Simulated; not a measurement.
# AlHO (singlet): correlated methods under varied settings at distance Al1–O2 = 1.464 Å

What do other methods and options give for AlHO (singlet) at this geometry, and how long do they take?

Computed with an electronic-structure code, Gaussian basis. Level: the settings change from run to run.

43 further runs of the same task are left out: 21 for a known fault of the program, 16 that didn't finish, 6 set aside as unsound or not needed.

### Step 1. The geometry

The geometry derives from a PBE0/def2-TZVP stationary point (not a proven minimum). One bond is set to the value named and the two fragments are kept rigid.

3 atoms, charge 0, spin multiplicity 1.

Atoms are counted from 1 here; the program's logs count them from 0.

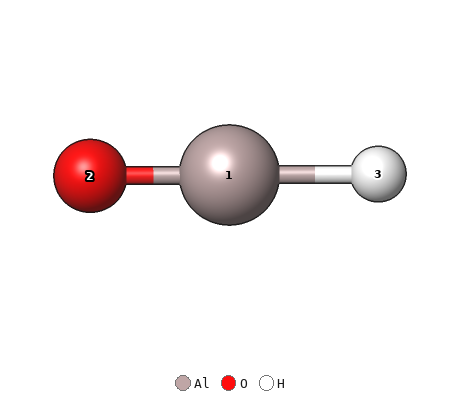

The geometry (aluminium light grey, oxygen red, hydrogen white); atoms are numbered from 1 in the order of the file.

### Step 2. NEVPT2(10,6)/6-31G

File in.yaml:

```yaml
crystal:
  periodic: [false, false, false]
  atoms:
    - {symbol: Al, position_ang: [0.000000, 0.000000, 0.034778]}
    - {symbol: O, position_ang: [0.000000, 0.000000, 1.498778]}
    - {symbol: H, position_ang: [0.000000, 0.000000, -1.533557]}
basis:
  gaussian: {orbitals: 6-31G}
correlation: {method: sc_nevpt2, electrons: all, active_space: {window: {electrons: 10, orbitals: 6}}}
```

Command:

```
> dft run in.yaml --threads 1 --pin off --events-out ev --progress --plain --max-ram 2393MiB
```

The program printed:

```text
Functional definition: HF
  name "HF"
  cite "Fock, Z. Phys. 61, 126 (1930) doi:10.1007/BF01340294"
  parent pbe
  exchange = exact_x
  correlation = 0
250 factors; integrals over basis functions are off by at most 1.0e-4 eV
mean field evaluation 1: about -8625.5568 eV, gradient 5.2e1 eV
mean field evaluation 2: about -8625.5654 eV, gradient 5.2e1 eV
mean field evaluation 4: about -8631.9250 eV, gradient 3.2e0 eV
mean field evaluation 8: about -8631.9783 eV, gradient 2.0e-3 eV
mean field -8631.97827714 eV, -317.2193507199 hartree, gradient 1.5e-6 eV, S^2 0.000000; 0 other end points of the search recorded, 0 dependent functions left out
reference -8631.97827714 eV, -317.2193507199 hartree; 11, 11 occupied and 13, 13 virtual orbitals, 250 factors
state -8632.56217215 eV, -317.2408084658 hartree
state -8632.56217215 eV, -317.2408084658 hartree; corrected -8636.48912587 eV, -317.3851213531 hartree
state -8632.42371110 eV, -317.2357201160 hartree
state -8632.42371110 eV, -317.2357201160 hartree; corrected -8636.23084399 eV, -317.3756296690 hartree
state -8632.56217215 eV, -317.2408084658 hartree; corrected -8636.48912587 eV, -317.3851213531 hartree
Total energy: -8636.48912587 eV, -317.3851213531 hartree
```

It took 0.48 s on 1 thread of Arm Neoverse V1, shared host.

From the report: 26 determinants; active occupations 2.00, 2.00, 2.00, 2.00, 1.96, 0.04.

### Step 3. CCSD(T) on RHF/6-31G

in.yaml: that of step 2 with these lines changed.

```diff
@@ -8,2 +8,5 @@
   gaussian: {orbitals: 6-31G}
-correlation: {method: sc_nevpt2, electrons: all, active_space: {window: {electrons: 10, orbitals: 6}}}
+magnetization: {spin_polarized: false}
+hamiltonian: {pseudopotentials: {relativity: scalar}}
+correlation: {method: ccsd_t, electrons: outside_noble_gas}
+output: {forces: true}
```

The command is unchanged.

The program printed, cut to the lines that bear on the results:

```text
Functional definition: HF
  name "HF"
  cite "Fock, Z. Phys. 61, 126 (1930) doi:10.1007/BF01340294"
  parent pbe
[...]
250 factors; integrals over basis functions are off by at most 1.0e-4 eV
[...]
mean field -8644.10092371 eV, -317.6648497644 hartree, gradient 1.5e-6 eV, S^2 0.000000; 0 other end points of the search recorded, 0 dependent functions left out
6 core orbitals not correlated: weight in the atoms' cores, before any rotation towards them, 1.000 or more for the frozen orbitals, at most 0.000 for the correlated occupied ones
reference -8644.10092371 eV, -317.6648497644 hartree; 5, 5 occupied and 13, 13 virtual orbitals, 250 factors
second order -5.04035499 eV of doubles, -0.00000000 eV of singles
cycle   1  -4.49823922 eV  change    5.4e-1 eV  update   1.6e-1
[...]
cycle  12  -4.97548264 eV  change   -3.3e-6 eV  update   3.6e-6
perturbative correction -0.21965110 eV, -0.0080720292 hartree
[...]
Total energy: -8649.29605745 eV, -317.8557674079 hartree
Relativity: scalar
Atom 0 at     0.000000     0.000000     0.034778 Å, force    -0.000000    -0.000000   -12.461313 eV/Å
Atom 1 at     0.000000     0.000000     1.498778 Å, force     0.000000    -0.000000    12.885333 eV/Å
Atom 2 at     0.000000     0.000000    -1.533557 Å, force    -0.000000     0.000000    -0.424020 eV/Å
Dipole moment:    -0.000000     0.000000    -0.833826 e Å
```

It took 0.33 s on 1 thread of Arm Neoverse V1, shared host.

From the report: correlation -5.1951 eV; T1 0.034; largest double amplitude 0.06.

### Step 4. CCSD(T) on UHF/def2-mTZVP

in.yaml: that of step 3 with these lines changed.

```diff
@@ -7,6 +7,6 @@
 basis:
-  gaussian: {orbitals: 6-31G}
-magnetization: {spin_polarized: false}
-hamiltonian: {pseudopotentials: {relativity: scalar}}
+  gaussian: {orbitals: def2-mTZVP}
+magnetization: {spin_polarized: true, initial_magnetization: 0}
 correlation: {method: ccsd_t, electrons: outside_noble_gas}
+scf: {lower_state_search: full}
 output: {forces: true}
```

Same command.

The program printed, cut to the lines that bear on the results:

```text
Functional definition: HF
  name "HF"
  cite "Fock, Z. Phys. 61, 126 (1930) doi:10.1007/BF01340294"
  parent pbe
[...]
439 factors; integrals over basis functions are off by at most 8.0e-4 eV
[...]
mean field -8635.28618109 eV, -317.3409139479 hartree, gradient 3.5e-6 eV, S^2 0.000000; 5 other end points of the search recorded, 0 dependent functions left out
determinant -8635.28618109 eV, -317.3409139479 hartree, with singles and doubles -8642.51689096 eV, -317.6066376343 hartree
determinant -8631.99154389 eV, -317.2198382639 hartree, with singles and doubles -8637.82851978 eV, -317.4343431714 hartree
6 core orbitals not correlated: weight in the atoms' cores, before any rotation towards them, 1.000 or more for the frozen orbitals, at most 0.000 for the correlated occupied ones
reference -8635.28618109 eV, -317.3409139479 hartree; 5, 5 occupied and 38, 38 virtual orbitals, 439 factors
second order -7.19670477 eV of doubles, -0.00000000 eV of singles
cycle   1  -7.20860713 eV  change   -1.0e-1 eV  update   2.9e-2
[...]
cycle  12  -7.23277718 eV  change    1.1e-6 eV  update   1.0e-6
perturbative correction -0.31368735 eV, -0.0115277974 hartree
[...]
Total energy: -8642.83264561 eV, -317.6182414039 hartree
Atom 0 at     0.000000     0.000000     0.034778 Å, force     0.000000    -0.000000    -9.539761 eV/Å
Atom 1 at     0.000000     0.000000     1.498778 Å, force    -0.000000    -0.000000     9.692609 eV/Å
Atom 2 at     0.000000     0.000000    -1.533557 Å, force    -0.000000     0.000000    -0.152848 eV/Å
Dipole moment:    -0.000000     0.000000    -0.883162 e Å
```

Run time: 5.5 s. Hardware: 1 thread of Arm Neoverse V1, shared host.

From the report: ⟨S²⟩ of the determinant 0.000 (pure singlet: 0.00); correlation -7.5465 eV; T1 0.029; largest double amplitude 0.04.

### Step 5. CCSDT on UHF/6-31G

in.yaml: that of step 4 with these lines changed.

```diff
@@ -7,6 +7,6 @@
 basis:
-  gaussian: {orbitals: def2-mTZVP}
+  gaussian: {orbitals: 6-31G}
 magnetization: {spin_polarized: true, initial_magnetization: 0}
-correlation: {method: ccsd_t, electrons: outside_noble_gas}
-scf: {lower_state_search: full}
+hamiltonian: {pseudopotentials: {relativity: none}}
+correlation: {method: ccsdt, electrons: all}
 output: {forces: true}
```

The command is unchanged.

The program printed, cut to the lines that bear on the results:

```text
Functional definition: HF
  name "HF"
  cite "Fock, Z. Phys. 61, 126 (1930) doi:10.1007/BF01340294"
  parent pbe
[...]
442 factors; integrals over basis functions are off by at most 1.4e-7 eV
[...]
mean field -8631.97834889 eV, -317.2193533567 hartree, gradient 1.1e-6 eV, S^2 0.000000; 5 other end points of the search recorded, 0 dependent functions left out
determinant -8631.97834889 eV, -317.2193533567 hartree, with singles and doubles -8637.04901627 eV, -317.4056969460 hartree
determinant -8628.54615039 eV, -317.0932223881 hartree, with singles and doubles -8632.15426808 eV, -317.2258182675 hartree
reference -8631.97834889 eV, -317.2193533567 hartree; 11, 11 occupied and 13, 13 virtual orbitals, 442 factors
second order -5.14353678 eV of doubles, -0.00000000 eV of singles
cycle   1  -4.59519470 eV  change    5.5e-1 eV  update   1.7e-1
[...]
cycle  17  -5.31217812 eV  change   -6.6e-7 eV  update   6.8e-7
[...]
Total energy: -8637.29052702 eV, -317.4145723020 hartree
Atom 0 at     0.000000     0.000000     0.034778 Å, force     0.000000    -0.000000   -12.586955 eV/Å
Atom 1 at     0.000000     0.000000     1.498778 Å, force     0.000000     0.000000    13.024068 eV/Å
Atom 2 at     0.000000     0.000000    -1.533557 Å, force    -0.000000     0.000000    -0.437113 eV/Å
Dipole moment:    -0.000000     0.000000    -0.831029 e Å
```

Run time: 49 s. Hardware: 1 thread of Arm Neoverse V1, shared host; peak memory 0.73 GiB.

From the report: ⟨S²⟩ of the determinant 0.000 (pure singlet: 0.00); correlation -5.3122 eV; T1 0.021; largest double amplitude 0.07.

### Step 6. CCSDT(Q)/B on UHF/6-31G*

in.yaml: that of step 5 with these lines changed.

```diff
@@ -7,6 +7,7 @@
 basis:
-  gaussian: {orbitals: 6-31G}
+  gaussian: {orbitals: "6-31G*"}
 magnetization: {spin_polarized: true, initial_magnetization: 0}
 hamiltonian: {pseudopotentials: {relativity: none}}
-correlation: {method: ccsdt, electrons: all}
+correlation: {method: ccsdt_q_b, electrons: valence}
+scf: {lower_state_search: off}
 output: {forces: true}
```

The command is unchanged.

The program printed, cut to the lines that bear on the results:

```text
Functional definition: HF
  name "HF"
  cite "Fock, Z. Phys. 61, 126 (1930) doi:10.1007/BF01340294"
  parent pbe
[...]
566 factors; integrals over basis functions are off by at most 2.1e-7 eV
[...]
mean field -8633.80442330 eV, -317.2864603535 hartree, gradient 1.4e-6 eV, S^2 0.000000; 0 other end points of the search recorded, 0 dependent functions left out
6 core orbitals not correlated: weight in the atoms' cores, before any rotation towards them, 1.000 or more for the frozen orbitals, at most 0.000 for the correlated occupied ones
reference -8633.80442330 eV, -317.2864603535 hartree; 5, 5 occupied and 25, 25 virtual orbitals, 566 factors
second order -6.63313082 eV of doubles, -0.00000000 eV of singles
cycle   1  -6.35448676 eV  change    2.8e-1 eV  update   1.4e-1
[...]
cycle  17  -6.99381312 eV  change   -1.7e-7 eV  update   8.8e-7
perturbative correction -0.02376688 eV, -0.0008734168 hartree
[...]
Total energy: -8640.82200331 eV, -317.5443516620 hartree
Atom 0 at     0.000000     0.000000     0.034778 Å, force    -0.000000    -0.000000    -9.922282 eV/Å
Atom 1 at     0.000000     0.000000     1.498778 Å, force     0.000000    -0.000000    10.126773 eV/Å
Atom 2 at     0.000000     0.000000    -1.533557 Å, force     0.000000    -0.000000    -0.204491 eV/Å
Dipole moment:     0.000000    -0.000000    -0.801073 e Å
Checks for a lower state left out: starts, cluster_reference, orbital_swaps, neighbouring_geometries, increment
```

Wall time 86 s (1 thread of Arm Neoverse V1, shared host); peak memory 1 GiB.

From the report: ⟨S²⟩ of the determinant 0.000 (pure singlet: 0.00); correlation -7.0176 eV; T1 0.031; largest double amplitude 0.06.

### Step 7. The runs in one table

| level | correlated | functions | energy (eV) | time |
| --- | --- | --- | --- | --- |
| NEVPT2(10,6)/6-31G | all | 24 | -8636.4891 | 0.48 s |
| CCSD(T) on RHF/6-31G (relativity set) | outside noble gas | 24 | -8649.2961 | 0.33 s |
| CCSD(T) on UHF/def2-mTZVP | outside noble gas | 49 | -8642.8326 | 5.5 s |
| CCSDT on UHF/6-31G | all | 24 | -8637.2905 | 49 s |
| CCSDT(Q)/B on UHF/6-31G* | valence | 36 | -8640.8220 | 86 s |

### Step 8. Summary of results

| quantity | value |
| --- | --- |
| runs | 5 |
| quickest | CCSD(T) on RHF/6-31G (relativity set), 0.33 s |
| slowest | CCSDT(Q)/B on UHF/6-31G*, 86 s |

In words: Total energies in different bases, with other cores or another treatment of relativity can't be set against each other. CCSDT(Q)/B on UHF/6-31G* took 259 times as long as CCSD(T) on RHF/6-31G (relativity set); the jobs differ in more than the method.
